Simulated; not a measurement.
# Paramagnetic NMR shifts of LiMnP₂O₇ against temperature

LiMnP₂O₇ (space group P2₁, No. 4). Its Mn ions each carry a spin of 2, and some of their spin density reaches the other nuclei. That density was computed with PBEsol (U = 3.9 eV on Mn), relaxed atoms and all moments parallel, and scaled down to the polarisation that a field gives above the ordering temperature, as S(S + 1)/(T − θ), with θ set to zero, which leaves the size of the shifts rough.

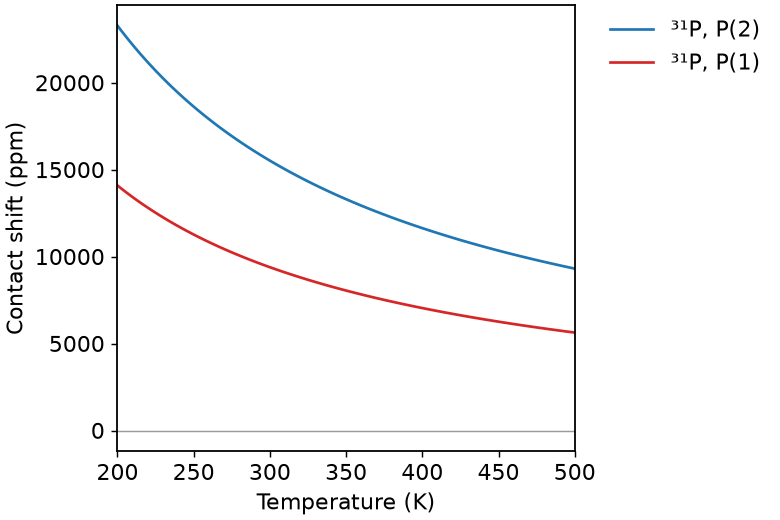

Of the nuclei drawn, P(2) shifts most, from 21200 ppm at 220 K to 9710 ppm at 480 K. Nearest Mn atoms: two at 3.13 Å from P(2); three at 3.19 Å from P(1). That doubling the temperature halves each shift follows from θ = 0 (Curie's law). Li and O are not drawn. A line that moves so with temperature is how one tells a paramagnetic shift from an ordinary chemical shift, which hardly moves. Orbital shifts and those from an anisotropic g aren't included.

Run time: 33 s on 4 threads of Intel Xeon Platinum 8375C at 2.90GHz (Ice Lake), shared host (SCF and fields at the nuclei, PBEsol+U, spin-polarised, LiMnP2O7, 22 atoms, k-mesh 5×3×3, cutoff 420 eV).
